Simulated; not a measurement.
# MoIr in the zone of its parent lattice

MoIr (space group Pmma, No. 51), a = 4.429 Å, b = 2.752 Å and c = 4.804 Å. Its primitive cell is twice as large as that of a simpler lattice with two atoms a cell, if the elements that take turns on its sites are counted as one. Left: every level that holds over 1.5 % of a small-cell state at that k, drawn alike. Right: the same levels with an area in proportion to that share. Computed with LDA (a plane-wave cutoff of 420 eV and 8 × 12 × 8 k-points). Zero is the Fermi level. Labels are those of the small cell's zone, taken as ideal.

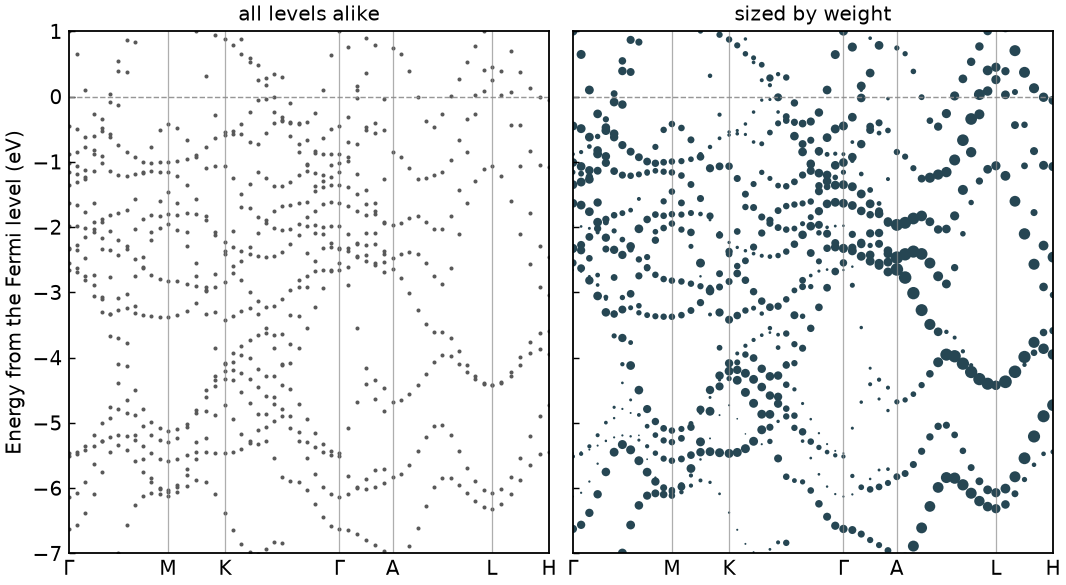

Between −5.0 eV and the Fermi level, 54 % of the weight lies in levels that hold at least 0.8 of a state (levels at one energy counted together), and 17 % in levels under half. Parts of the simple lattice's bands survive, others are split by the order. Deeper bands aren't counted, and may be mixed less or more.

At this cell the functional itself gives a pressure of −8 GPa. Spin–orbit coupling is left out; with Ir it would split and shift some states.

The run (SCF, states at listed k-points, bands and DOS, LDA, MoIr, 4 atoms, k-mesh 8×12×8, cutoff 420 eV, dense mesh 12×18×10) took 18 s on 4 threads of Intel Xeon Platinum 8488C (Sapphire Rapids), shared host.
